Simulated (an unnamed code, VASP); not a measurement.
# NaNiO2 in two plane-wave programs

Aim: how closely do two programs agree when they are given the same cell, functional and k mesh? The cell is a member of a volume series, scaled by 0.98 from a relaxed one, so a pressure remains.

Calculated with the unnamed code; plane waves, with VASP 6.6.1 beside it; single point at r2SCAN.

**1. The starting structure**

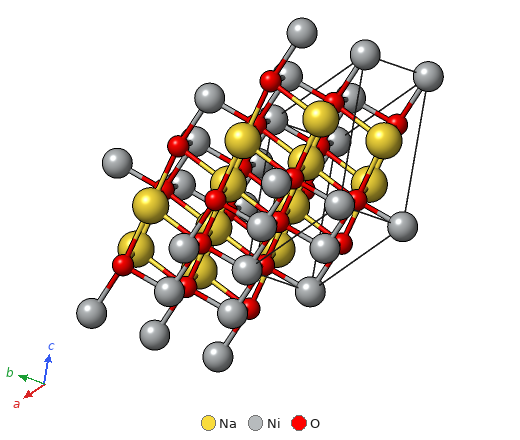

The starting structure, seen from a free direction (sodium yellow, nickel light grey, oxygen red). 2×2×1 cells are drawn. This picture shows the conventional cell, with its axes. Some periodic images of atoms are drawn too.

**2. VASP: single point, r2SCAN**

A single point gives forces, pressure and levels at one fixed geometry, so differences don't come from the geometry; what else differs is listed under the comparison.

Lines of VASP's logs that name or quote its potential files are left out.

INCAR

```
SYSTEM = NaNiO2
PREC = Accurate
ENCUT = 520
EDIFF = 1E-06
NELM = 100
ISMEAR = 0
SIGMA = 0.05
LREAL = .FALSE.
ALGO = Normal
METAGGA = R2SCAN
LASPH = .TRUE.
NBANDS = 23
ISPIN = 2
MAGMOM = 0.003 0.847 0.063 0.063
LMAXMIX = 4
LORBIT = 11
LWAVE = .FALSE.
LCHARG = .FALSE.
KPAR = 8
ISIF = 2
```

POSCAR

```
NaNiO2
1.0
    2.6450921449     -1.4046901573     -0.0035928424
    2.6450921449      1.4046901573     -0.0035928424
   -1.9497713718      0.0000000000      5.1447515518
Na Ni O
1 1 2
Direct
    0.5000000000      0.5000000000      0.5000000000
    0.0000000000      0.0000000000      0.0000000000
    0.2854174386      0.2854174386      0.8028709964
    0.7145825614      0.7145825614      0.1971290036
```

KPOINTS

```
Automatic mesh
0
Gamma
11 11 5
0 0 0
```

PAW data sets: Na_pv, Ni and O (PBE family, release 64).

On the command line:

```sh
> mpirun -np 8 vasp_std
```

Numbers of over 12 decimals in the logs are rounded to 6 here.

The log of the run:

```text
[banner, memory and clock lines left out]
running    8 mpi-ranks, on    1 nodes
 distrk:  each k-point on    1 cores,    8 groups
 distr:  one band on    1 cores,    1 groups

 POSCAR found type information on POSCAR NaNiO
 POSCAR found :  3 types and       4 ions
|                                                                             |
|           W    W    AA    RRRRR   N    N  II  N    N   GGGG   !!!           |
|           W    W   A  A   R    R  NN   N  II  NN   N  G    G  !!!           |
|           W    W  A    A  R    R  N N  N  II  N N  N  G       !!!           |
|           W WW W  AAAAAA  RRRRR   N  N N  II  N  N N  G  GGG   !            |
|           WW  WW  A    A  R   R   N   NN  II  N   NN  G    G                |
|           W    W  A    A  R    R  N    N  II  N    N   GGGG   !!!           |
|                                                                             |
|     For optimal performance we recommend to set                             |
|       NCORE = 2 up to number-of-cores-per-socket                            |
|     NCORE specifies how many cores store one orbital (NPAR=cpu/NCORE).      |
|     This setting can greatly improve the performance of VASP for DFT.       |
|     The default, NCORE=1 might be grossly inefficient on modern             |
|     multi-core architectures or massively parallel machines. Do your        |
|     Unfortunately you need to use the default for GW and RPA                |
|     calculations (for HF NCORE is supported but not extensively tested      |
|     yet).                                                                   |
|                                                                             |

|                                                                             |
|               ----> ADVICE to this user running VASP <----                  |
|                                                                             |
|     You enforced a specific xc type in the INCAR file but a different       |
|     [... a line on the potential file left out ...]
|     I HOPE YOU KNOW WHAT YOU ARE DOING!                                     |
|                                                                             |

 LDA part: xc-table for (None), standard interpolation
 POSCAR, INCAR and KPOINTS ok, starting setup
 FFT: planning ... GRIDC
 FFT: planning ... GRID_SOFT
 FFT: planning ... GRID
 WAVECAR not read
 entering main loop
       N       E                     dE             d eps       ncg     rms          rms(c)
DAV:   1     0.260850310129E+03    0.26085E+03   -0.14575E+04 15837   0.168E+03
DAV:   2    -0.198798211157E+02   -0.28073E+03   -0.25807E+03 16361   0.420E+02
DAV:   3    -0.450309803763E+02   -0.25151E+02   -0.24681E+02 18578   0.129E+02
DAV:   4    -0.455279635164E+02   -0.49698E+00   -0.49655E+00 17615   0.193E+01
DAV:   5    -0.455408650966E+02   -0.12902E-01   -0.12901E-01 20383   0.295E+00    0.235E+01
DAV:   6    -0.382248537306E+02    0.73160E+01   -0.11746E+02 21449   0.117E+02    0.339E+01
DAV:   7    -0.329210503818E+02    0.53038E+01   -0.28125E+01 17605   0.823E+01    0.776E+00
DAV:   8    -0.330642143512E+02   -0.14316E+00   -0.16515E+00 18758   0.112E+01    0.440E+00
DAV:   9    -0.330996083999E+02   -0.35394E-01   -0.22058E-01 23359   0.646E+00    0.144E+00
DAV:  10    -0.331000774022E+02   -0.46900E-03   -0.44933E-02 17819   0.268E+00    0.486E-01
DAV:  11    -0.330994191032E+02    0.65830E-03   -0.79091E-03 21818   0.858E-01    0.203E-01
DAV:  12    -0.330995608187E+02   -0.14172E-03   -0.76318E-04 18151   0.328E-01    0.830E-02
DAV:  13    -0.330995649724E+02   -0.41537E-05   -0.74703E-05 20772   0.115E-01    0.485E-02
DAV:  14    -0.330995800614E+02   -0.15089E-04   -0.28427E-05 19974   0.938E-02    0.139E-02
DAV:  15    -0.330995843331E+02   -0.42716E-05   -0.59042E-06 17842   0.247E-02    0.446E-03
DAV:  16    -0.330995839345E+02    0.39856E-06   -0.66017E-07 10262   0.981E-03
   1 F= -.33099584E+02 E0= -.33099583E+02  d E =-.204697E-05  mag=     1.0000
```

From OUTCAR (step 2):

```text
ion  position               nearest neighbor table
   1  0.500  0.500  0.500-   3 2.29   3 2.29   4 2.29   4 2.29   3 2.33   4 2.33
   2  0.000  0.000  0.000-   4 1.89   4 1.89   3 1.89   3 1.89   3 2.15   4 2.15
   3  0.285  0.285  0.803-   2 1.89   2 1.89   2 2.15   1 2.29   1 2.29   1 2.33
   4  0.715  0.715  0.197-   2 1.89   2 1.89   2 2.15   1 2.29   1 2.29   1 2.33

  LATTYP: Found a base centered monoclinic cell.
 ALAT       =     5.2901891700
 B/A-ratio  =     0.5310547930
 C/A-ratio  =     1.0400053185
 COS(beta)  =    -0.3556561240

 Subroutine GETGRP returns: Found  4 space group operations
 (whereof  4 operations were pure point group operations)

The static configuration has the point symmetry C_2h.

 Found    168 irreducible k-points:

   k-points           NKPTS =    168   k-points in BZ     NKDIM =    168   number of bands    NBANDS=     23

   dimension x,y,z NGX =    24 NGY =   24 NGZ =   42
   dimension x,y,z NGXF=    48 NGYF=   48 NGZF=   84

   ENCUT  =  520.0 eV  38.22 Ry    6.18 a.u.   5.57  5.57 10.23*2*pi/ulx,y,z

   NELECT =      29.0000    total number of electrons

 k-points in reciprocal lattice and weights: Automatic mesh
   0.00000000  0.00000000  0.00000000       0.002
   0.09090909 -0.00000000  0.00000000       0.007
   0.18181818  0.00000000  0.00000000       0.007
   0.27272727  0.00000000  0.00000000       0.007
   0.36363636  0.00000000 -0.00000000       0.007
   0.45454545  0.00000000 -0.00000000       0.007
   0.09090909  0.09090909  0.00000000       0.003
   0.18181818  0.09090909 -0.00000000       0.007
   0.27272727  0.09090909 -0.00000000       0.007
[...]
-0.09090909 -0.18181818  0.40000000       0.007
  -0.09090909 -0.09090909  0.40000000       0.003

 average (electrostatic) potential at core
       1 -47.9766       2 -92.6011       3 -73.7827       4 -73.7827

 E-fermi :   5.0101

 spin component 1
 k-point     1 :       0.0000    0.0000    0.0000
  band No.  band energies     occupation
    ...
     11       2.6737      1.00000
     12       2.8033      1.00000
     13       2.9080      1.00000
     14       3.0503      1.00000
     15       4.8487      1.00000
     16       6.1274      0.00000
     17       9.5792      0.00000
     18      13.3832      0.00000
     19      15.6686      0.00000
     20      21.3018      0.00000
    ...

 k-point     2 :       0.0909   -0.0000    0.0000
  band No.  band energies     occupation
    ...
     11       2.5879      1.00000
     12       2.7700      1.00000
     13       3.0083      1.00000
     14       3.2443      1.00000
     15       4.7232      1.00000
     16       5.9126      0.00000
     17      10.0014      0.00000
     18      13.7261      0.00000
     19      15.7861      0.00000
     20      21.2330      0.00000
    ...

 k-point     3 :       0.1818    0.0000    0.0000
  band No.  band energies     occupation
    ...
     11       2.4159      1.00000
     12       2.7837      1.00000
     13       3.0882      1.00000
     14       3.4752      1.00000
     15       4.4183      1.00000
     16       5.5146      0.00000
     17      11.0192      0.00000
     18      14.4463      0.00000
     19      16.1238      0.00000
     20      20.1590      0.00000
    ...

 k-point     4 :       0.2727    0.0000    0.0000
  band No.  band energies     occupation
    ...
     11       2.2035      1.00000
     12       2.5520      1.00000
     13       2.9708      1.00000
     14       3.3858      1.00000
     15       4.3105      1.00000
     16       5.3524      0.00000
     17      12.2497      0.00000
     18      14.8904      0.00000
     19      16.6037      0.00000
     20      18.6560      0.00000
    ...

 k-point     5 :       0.3636    0.0000   -0.0000
  band No.  band energies     occupation
    ...
     11       1.6100      1.00000
     12       2.3483      1.00000
     13       2.6710      1.00000
     14       3.0817      1.00000
     15       4.4659      1.00000
     16       5.4455      0.00000
     17      13.4796      0.00000
     18      14.8062      0.00000
     19      16.9247      0.00000
     20      17.3509      0.00000
    ...

 k-point     6 :       0.4545    0.0000   -0.0000
  band No.  band energies     occupation
    ...
     11       1.5691      1.00000
     12       2.0431      1.00000
     13       2.3655      1.00000
     14       2.8709      1.00000
     15       4.5919      1.00000
     16       5.5739      0.00000
     17      14.5540      0.00000
     18      14.6061      0.00000
     19      16.2661      0.00000
     20      17.0041      0.00000
    ...

  Total        0.7521980      0.9924539      0.7941705      0.0000000      0.0000000      0.1506216
  in kB       31.5391986     41.6129795     33.2990776      0.0000000      0.0000000      6.3154696
  external PRESSURE =      35.4837519 kB  Pullay stress =       0.0000000 kB

  energy-cutoff  :      520.00
  volume of cell :       38.21
      direct lattice vectors                 reciprocal lattice vectors
     2.645092145 -1.404690157 -0.003592842     0.189126689 -0.355950383  0.071675726
     2.645092145  1.404690157 -0.003592842     0.189126689  0.355950383  0.071675726
    -1.949771372  0.000000000  5.144751552     0.000264154  0.000000000  0.194472955

 POSITION                                       TOTAL-FORCE (eV/Angst)
 -----------------------------------------------------------------------------------
      1.67021      0.00000      2.56878        -0.000000     -0.000000     -0.000000
      0.00000      0.00000      0.00000        -0.000000      0.000000     -0.000000
     -0.05550      0.00000      4.12852        -0.065142      0.000000     -0.163668
      3.39592      0.00000      1.00904         0.065142      0.000000      0.163668
 -----------------------------------------------------------------------------------
    total drift:                                0.000000      0.000000      0.000000

  FREE ENERGIE OF THE ION-ELECTRON SYSTEM (eV)
  ---------------------------------------------------
  free  energy   TOTEN  =       -33.0995839345 eV

  energy  without entropy=      -33.0995818875  energy(sigma->0) =      -33.09958291

 total charge
# of ion       s       p       d       tot
------------------------------------------
    1        0.067   6.012   0.000   6.079
    2        0.448   0.653   8.169   9.270
    3        1.567   3.466   0.000   5.033
    4        1.567   3.466   0.000   5.033
--------------------------------------------------
tot          3.648  13.597   8.169  25.415

 magnetization (x)
# of ion       s       p       d       tot
------------------------------------------
    1        0.002   0.001   0.000   0.003
    2        0.009   0.001   0.826   0.836
    3        0.008   0.060   0.000   0.068
    4        0.008   0.060   0.000   0.068
--------------------------------------------------
tot          0.027   0.122   0.826   0.975

[... 6 further parts left out ...]
```

The run ends at a pressure of 3.55 GPa, with forces up to 0.18 eV/Å.

(Continued in part 2 of 3.)

[Lines on the potential files, build, host, timing and source positions are cut from VASP's logs without a mark.]

[Logs are printed without paths, hosts, clocks, repeated set-up lines and the standing remarks that a program may print on its own settings, such as how far it seeks lower states.]

[Hosts, paths, dates, database ids (printed as entryN), source tags and the programs' standing remarks are cut or masked in the printed files.]
